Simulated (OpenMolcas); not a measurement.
# A workflow on SnSiH4ClF (SMILES [F][SnH]([SiH3])[Cl]), part 3 of 3

OpenMolcas 26.06.

## (6) An energy scan at MC-PDFT[tPBE](2,2)/ANO-R1 (sfX2C, RICD fitting) (run 5)

step5.inp reads:

```
* ClFH4SiSn MC-PDFT
>>> COPY $CurrDir/step2.RasOrb $Project.RasOrb
>>> ForEach K in (1, 2, 3, 4, 5, 6, 7, 8, 9)

&gateway
  coord=$CurrDir/point$K.xyz
  basis=ANO-R1
  group=NoSym
  ricd

&seward

&rasscf
  fileorb=$Project.RasOrb
  spin=1
  nactel=2 0 0
  inactive=46
  ras2=2
  orblisting=Nothing
  orbappear=Compact

&mcpdft
  ksdft=T:PBE
>>> EndDo
```

On the command line:

```sh
export MOLCAS_MEM=1860
pymolcas step5.inp > step5.log
```

Output:

```text
--- Start Module: gateway ---

                                              &GATEWAY

                       available to each process: 1.9 GB of memory, 1 thread

++    Symmetry information:
      ---------------------

                    Character Table for C1

                             E
                    a        1  x, y, xy, Rz, z, xz, Ry, yz, Rx, I
--

++    Basis set information:
      ----------------------

      Basis set label: F.ANO-R...3S2P1D.

      Electronic valence basis set:
      ------------------
      Associated Effective Charge   9.000000 au
      Associated Actual Charge      9.000000 au
      Nuclear Model: Finite nucleus - Gaussian distribution
        Gaussian exponent, Xi/bohr**(-2):  5.35469E+08

      Shell  nPrim  nBasis  Cartesian Spherical Contaminant
         s      13       3        X
         p       8       2        X
         d       4       1                 X

      Basis set label: SN.ANO-R...6S5P3D1F.

      Electronic valence basis set:
      ------------------
      Associated Effective Charge  50.000000 au
      Associated Actual Charge     50.000000 au
      Nuclear Model: Finite nucleus - Gaussian distribution
        Gaussian exponent, Xi/bohr**(-2):  1.90677E+08

      Shell  nPrim  nBasis  Cartesian Spherical Contaminant
         s      23       6        X
         p      18       5        X
         d      12       3                 X
         f       6       1                 X

      Basis set label: SI.ANO-R...4S3P1D.

      Electronic valence basis set:
      ------------------
      Associated Effective Charge  14.000000 au
      Associated Actual Charge     14.000000 au
      Nuclear Model: Finite nucleus - Gaussian distribution
        Gaussian exponent, Xi/bohr**(-2):  4.34677E+08

      Shell  nPrim  nBasis  Cartesian Spherical Contaminant
         s      16       4        X
         p      11       3        X
         d       7       1                 X

      Basis set label: CL.ANO-R...4S3P1D.

      Electronic valence basis set:
      ------------------
      Associated Effective Charge  17.000000 au
      Associated Actual Charge     17.000000 au
      Nuclear Model: Finite nucleus - Gaussian distribution
        Gaussian exponent, Xi/bohr**(-2):  3.84638E+08

      Shell  nPrim  nBasis  Cartesian Spherical Contaminant
         s      17       4        X
         p      11       3        X
         d       7       1                 X

      Basis set label: H.ANO-R...2S1P.

      Electronic valence basis set:
      ------------------
      Associated Effective Charge   1.000000 au
      Associated Actual Charge      1.000000 au
      Nuclear Model: Finite nucleus - Gaussian distribution
        Gaussian exponent, Xi/bohr**(-2):  2.12482E+09

      Shell  nPrim  nBasis  Cartesian Spherical Contaminant
         s       7       2        X
         p       4       1        X
--

++    Molecular structure info:
      -------------------------

                    ************************************************
                    **** Cartesian Coordinates / bohr, angstrom ****
                    ************************************************

     Center  Label                x              y              z                     x              y              z
        1      F1              -4.032454       2.436176       0.349442             -2.133883       1.289169       0.184917
        2      SN2             -0.870376       1.560477      -1.210337             -0.460583       0.825769      -0.640483
        3      SI3              1.517293      -1.188318       1.981410              0.802917      -0.628831       1.048517
[... 4 lines of this table left out ...]
        8      H8              -0.140563      -3.348842       2.628263             -0.074383      -1.772131       1.390817

                    ***************************************
                    *    InterNuclear Distances / bohr    *
                    ***************************************

               1 F1            2 SN2           3 SI3           4 CL4           5 H5            6 H6
    1 F1       0.000000
    2 SN2      3.632975        0.000000
    3 SI3      6.826418        4.841910        0.000000
    4 CL4      6.345168        4.396318        7.499199        0.000000
    5 H5       5.416460        3.218089        7.188846        6.151103        0.000000
    6 H6       7.435596        6.135912        2.522785        9.621439        7.874841        0.000000
    7 H7       9.117347        6.297983        2.802815        8.075910        8.042396        4.377860
    8 H8       7.335276        6.274464        2.799066        7.864910        9.206348        4.392821

               7 H7            8 H8
    7 H7       0.000000
    8 H8       4.617878        0.000000

                    *******************************************
                    *    InterNuclear Distances / angstrom    *
                    *******************************************

               1 F1            2 SN2           3 SI3           4 CL4           5 H5            6 H6
    1 F1       0.000000
    2 SN2      1.922487        0.000000
    3 SI3      3.612385        2.562228        0.000000
    4 CL4      3.357718        2.326431        3.968405        0.000000
    5 H5       2.866267        1.702939        3.804173        3.255024        0.000000
    6 H6       3.934748        3.246985        1.335000        5.091446        4.167187        0.000000
    7 H7       4.824692        3.332749        1.483186        4.273588        4.255853        2.316664
    8 H8       3.881661        3.320303        1.481202        4.161931        4.871790        2.324581

[... 151 lines left out ...]
      Convergence after 12 iterations
[... 12 lines left out ...]
      conf/sym  11     Coeff  Weight
[... 14 lines left out ...]
      RASSCF energy for state  1                  -7026.25504437
[... 42 lines left out ...]
      Dipole Moment (debye):
[... 132 lines left out ...]
      Wave function energy weight                0.00
[... 279 lines left out ...]
      Nuclear repulsion energy =  607.20550902
[... 90 lines left out ...]
      printout of CI-coefficients larger than  0.05 for root  1
[... 9 lines left out ...]
      *                                                    Final results                                                     *
[... 19 lines left out ...]
::    RASSCF root number  1 Total energy:  -7026.26548129
[... 106 lines left out ...]
      Spin density orbitals for root   1 are written to the SPDORB.1 file
[... 117 lines left out ...]
      Total MCPDFT energy for state   1                                 -7029.84429944
[... 295 lines left out ...]
      Convergence after 10 iterations
[... 12 lines left out ...]
      conf/sym  11     Coeff  Weight
[... 14 lines left out ...]
      RASSCF energy for state  1                  -7026.26057963
[... 42 lines left out ...]
      Dipole Moment (debye):
[... 137 lines left out ...]
      Wave function energy weight                0.00
[... 277 lines left out ...]
      Nuclear repulsion energy =  605.41794153
[... 90 lines left out ...]
      printout of CI-coefficients larger than  0.05 for root  1
[... 9 lines left out ...]
      *                                                    Final results                                                     *
[... 19 lines left out ...]
::    RASSCF root number  1 Total energy:  -7026.24035495
[... 111 lines left out ...]
      Spin density orbitals for root   1 are written to the SPDORB.1 file
[... 117 lines left out ...]
      Total MCPDFT energy for state   1                                 -7029.81855467
[... 295 lines left out ...]
      Convergence after 10 iterations
[... 12 lines left out ...]
      conf/sym  11     Coeff  Weight
[... 14 lines left out ...]
      RASSCF energy for state  1                  -7026.20745758
[... 42 lines left out ...]
      Dipole Moment (debye):
[... 136 lines left out ...]
      Wave function energy weight                0.00
[... 277 lines left out ...]
      Nuclear repulsion energy =  603.10785368
[... 90 lines left out ...]
      printout of CI-coefficients larger than  0.05 for root  1
[... 9 lines left out ...]
      *                                                    Final results                                                     *
[... 19 lines left out ...]
::    RASSCF root number  1 Total energy:  -7026.17264460
[... 110 lines left out ...]
      Spin density orbitals for root   1 are written to the SPDORB.1 file
[... 117 lines left out ...]
      Total MCPDFT energy for state   1                                 -7029.74602419
[... 295 lines left out ...]
      Convergence after 10 iterations
[... 12 lines left out ...]
      conf/sym  11     Coeff  Weight
[... 14 lines left out ...]
      RASSCF energy for state  1                  -7026.14704299
[... 42 lines left out ...]
      Dipole Moment (debye):
[... 136 lines left out ...]
      Wave function energy weight                0.00
[... 277 lines left out ...]
      Nuclear repulsion energy =  600.70762302
[... 90 lines left out ...]
      printout of CI-coefficients larger than  0.05 for root  1
[... 9 lines left out ...]
      *                                                    Final results                                                     *
[... 19 lines left out ...]
::    RASSCF root number  1 Total energy:  -7026.13378041
[... 108 lines left out ...]
      Spin density orbitals for root   1 are written to the SPDORB.1 file
[... 117 lines left out ...]
      Total MCPDFT energy for state   1                                 -7029.70002314
[... 295 lines left out ...]
      Convergence after  8 iterations
[... 12 lines left out ...]
      conf/sym  11     Coeff  Weight
[... 14 lines left out ...]
      RASSCF energy for state  1                  -7026.12988532
[... 42 lines left out ...]
      Dipole Moment (debye):
[... 51 lines left out ...]
      NBO located      1.000 non-bonded electrons on atom SN2
      NBO located      1.000 non-bonded electrons on atom SN2
      NBO located      1.000 non-bonded electrons on atom SN2
      NBO located      1.000 non-bonded electrons on atom SN2
      NBO located      1.000 non-bonded electrons on atom SN2
      NBO located      1.000 non-bonded electrons on atom SN2
      NBO located      1.000 non-bonded electrons on atom SN2
      NBO located      1.000 non-bonded electrons on atom SN2
      NBO located      1.000 non-bonded electrons on atom SN2
      NBO located      1.000 non-bonded electrons on atom SN2
      NBO located      0.999 non-bonded electrons on atom SI3
      NBO located      1.000 non-bonded electrons on atom SI3
      NBO located      1.000 non-bonded electrons on atom SI3
      NBO located      1.000 non-bonded electrons on atom SI3
      NBO located      1.001 non-bonded electrons on atom SI3
      NBO located      0.999 non-bonded electrons on atom CL4
      NBO located      1.000 non-bonded electrons on atom CL4
      NBO located      1.000 non-bonded electrons on atom CL4
      NBO located      1.000 non-bonded electrons on atom CL4
      NBO located      1.000 non-bonded electrons on atom CL4
      The remaining   14.752 electrons are to be considered as diffuse
--

--

      Average orbitals are written to the RASORB file
      Natural orbitals for root   1 are written to the RASORB.1 file
      Spin density orbitals for root   1 are written to the SPDORB.1 file

--- Stop Module: rasscf /rc=_RC_ALL_IS_WELL_ ---
--- Module rasscf spent 3 seconds ---

--- Start Module: mcpdft ---

                                              &MCPDFT

                       available to each process: 1.9 GB of memory, 1 thread

 ###############################################################################
 ###    WARNING: Deprecation warning: KSDF should be replaced                ###
 ###    with FUNC keyword                                                    ###
 ###############################################################################

++    Wave function specifications:
      -----------------------------

      Number of closed shell electrons          92
      Number of electrons in active shells       2
      Max number of holes in RAS1 space          0
      Max nr of electrons in RAS3 space          0
      Number of inactive orbitals               46
      Number of active orbitals                  2
      Number of secondary orbitals              65
      Spin quantum number                      0.0
      State symmetry                             1
      Number of CSFs                             3
      Number of RASSCF root(s) available         1
--

++    Orbital specifications:
      -----------------------

      Symmetry species                           1
                                                 a
      Frozen orbitals                            0
      Inactive orbitals                         46
      Active orbitals                            2
      RAS1 orbitals                              0
      RAS2 orbitals                              2
      RAS3 orbitals                              0
      Secondary orbitals                        65
      Deleted orbitals                           0
      Number of basis functions                113
--

++    MCPDFT specifications:
      ----------------------

      Cholesky decomposition                     On
      Type of calculation                        MC-PDFT
      On-Top Functional                          T:PBE
      Exchange scaling factor                    1.00
      Correlation scaling factor                 1.00
      Wave function energy weight                0.00
--

      Numerical integration parameters
      --------------------------------
      Radial quadrature type:                         MHL
      Size of radial grid:                            75
      Lebedev angular grid:                           29
      Angular grid pruned with the crowding factor:  3.00E+00
                                 and fading factor:  6.00E+00
      Screening threshold for integral computation:   1.00E-11
      Radial quadrature accuracy:                     1.00E-25
      Maximum batch size:                             128
      AO values are stored on disk

++    DFT functional specifications:
      ------------------------------
      Using Libxc version: 6.2.2
      Please cite the following reference:
      S. Lehtola, C. Steigemann, M. J.T. Oliveira, and M. A.L. Marques.,  SoftwareX 7, 1–5 (2018) doi:10.1016/j.softx.2017.11.002

      * Perdew, Burke & Ernzerhof
        - J. P. Perdew, K. Burke, and M. Ernzerhof.,  Phys. Rev. Lett. 77, 3865 (1996) doi:10.1103/PhysRevLett.77.3865
        - J. P. Perdew, K. Burke, and M. Ernzerhof.,  Phys. Rev. Lett. 78, 1396 (1997) doi:10.1103/PhysRevLett.78.1396
      * Perdew, Burke & Ernzerhof
        - J. P. Perdew, K. Burke, and M. Ernzerhof.,  Phys. Rev. Lett. 77, 3865 (1996) doi:10.1103/PhysRevLett.77.3865
        - J. P. Perdew, K. Burke, and M. Ernzerhof.,  Phys. Rev. Lett. 78, 1396 (1997) doi:10.1103/PhysRevLett.78.1396
--
   File JOBOLD not found -- use JOBIPH.
      The MO-coefficients are taken from the file:
      JOBIPH
 Reference MC-SCF energies taken from JOBIPH

++    MC-PDFT RESULTS, STATE 0001
      ---------------------------

      MCSCF reference energy                                            -7026.12988532

      Integrated total density:                                                 94.000
      Integrated alpha density before functional transformation:                47.000
      Integrated  beta density before functional transformation:                47.000
      Integrated alpha density  after functional transformation:                47.979
      Integrated  beta density  after functional transformation:                46.021
      Integrated alpha tau     before functional transformation:                 0.000
      Integrated  beta tau     before functional transformation:                 0.000
      Integrated alpha tau      after functional transformation:                 0.000
      Integrated  beta tau      after functional transformation:                 0.000
      NOTE:
      Densities after transformation are intermediate quantities
      and should not be interpreted as real spin densities

      Exchange energy scaling factor                                          1.000000
      Correlation energy scaling factor                                       1.000000

      Integrated alpha exchange energy                                     -111.886846
      Integrated beta  exchange energy                                     -111.235865
      Integrated  correlation   energy                                       -4.253400

      Nuclear Repulsion energy                                            599.27974450
      CASSCF contribution energy                                        -6802.32018835
      On-top energy                                                      -227.37611073

      Total MCPDFT energy for state   1                                 -7029.69629907
--

::    MCPDFT root number  1 Total energy:  -7029.69629907

--- Stop Module: mcpdft /rc=_RC_ALL_IS_WELL_ ---
--- Module mcpdft spent 1 second ---

>>> END FOREACH

.##################.
.# Happy landing! #.
.##################.

    Timing: Wall=142.54 User=133.36 System=9.08
```

Run time: 2.4 min. Hardware: 1 thread of Intel Xeon 6975P-C (Granite Rapids), shared host; peak memory 0.27 GiB.

The scan, from its lowest point:

```csv
H6–Si3 (Å),energy (kJ/mol)
1.335,26.8
1.483,0.0
1.632,13.3
1.854,67.6
2.151,157.9
2.522,258.0
2.967,336.8
3.560,378.8
4.450,388.6
```

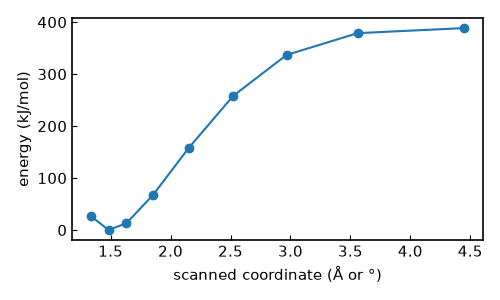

Energy along the scan.

## (7) What came out

The summary covers parts 1 to 3.

```
                                                   quantity           value
                             run 1, HF/ANO-R0: total energy  -7025.59719 Eh
                            run 1, HF/ANO-R0: dipole moment          0.60 D
                              run 1, HF/ANO-R0: HOMO energy       -11.38 eV
                              run 1, HF/ANO-R0: LUMO energy         0.77 eV
                            run 1, HF/ANO-R0: HOMO–LUMO gap        12.15 eV
                    run 2, CASSCF(2,2)/ANO-R1: total energy  -7026.26548 Eh
  run 2, CASSCF(2,2)/ANO-R1: dipole moment (CASSCF density)          4.30 D
       run 3, CASPT2(2,2)/ANO-R1: lowest energy of the scan  -7027.10002 Eh
    run 4, SC-NEVPT2(2,2)/ANO-R1: lowest energy of the scan  -7027.09563 Eh
run 5, MC-PDFT[tPBE](2,2)/ANO-R1: lowest energy of the scan  -7029.84430 Eh
```

**Reading.** Mulliken charges (run 1, HF/ANO-R0) run from -0.29 on F1 to +0.92 on Sn2; they depend strongly on the basis. Mulliken charges (run 2, CASSCF(2,2)/ANO-R1) run from -0.55 on F1 to +1.22 on Sn2; they depend strongly on the basis.
